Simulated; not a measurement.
# Neighbours in ThTe, shell by shell

ThTe in the cubic space group Pm3̄m, with a = 3.854 Å. Cell and atoms were relaxed with PBE.

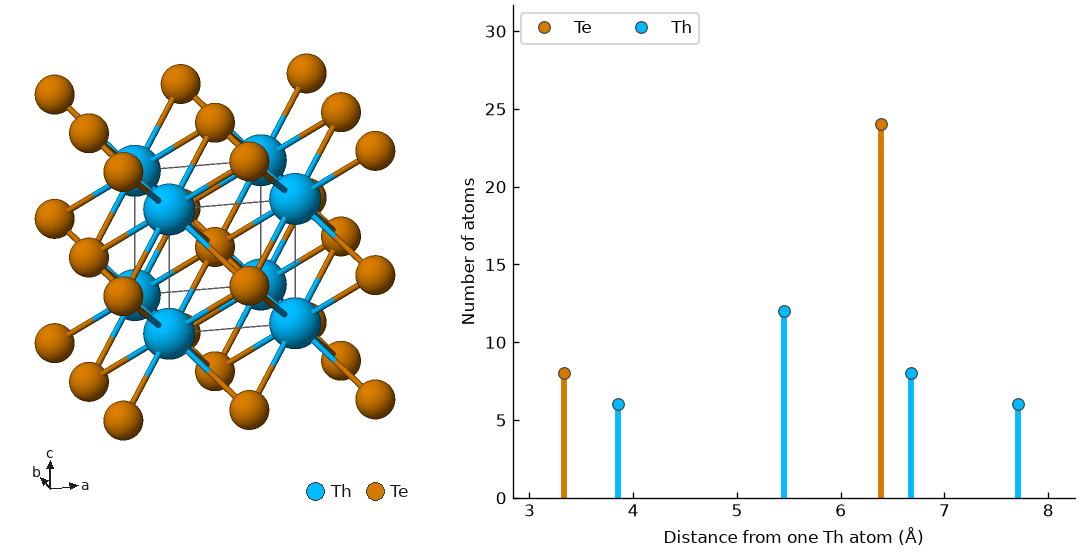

Counting outward from one Th, the atoms come in shells: 8 Te at 3.34 Å, 6 Th at 3.85 Å, 12 Th at 5.45 Å and 24 Te at 6.39 Å. A pair distribution function has its peaks at these distances, each broadened by the atoms' motion. The nearest other Th atoms lie 3.85 Å away, 1.15 times as far as the first shell.

| distance (Å) | element | atoms |
| --- | --- | --- |
| 3.337 | Te | 8 |
| 3.854 | Th | 6 |
| 5.450 | Th | 12 |
| 6.390 | Te | 24 |
| 6.675 | Th | 8 |
| 7.707 | Th | 6 |

Cost of the run (cell relaxation, PBE, ThTe, 2 atoms, k-mesh 9×9×9, cutoff 420 eV): 9.9 s of wall time on 2 threads of Arm Neoverse N1, shared host.
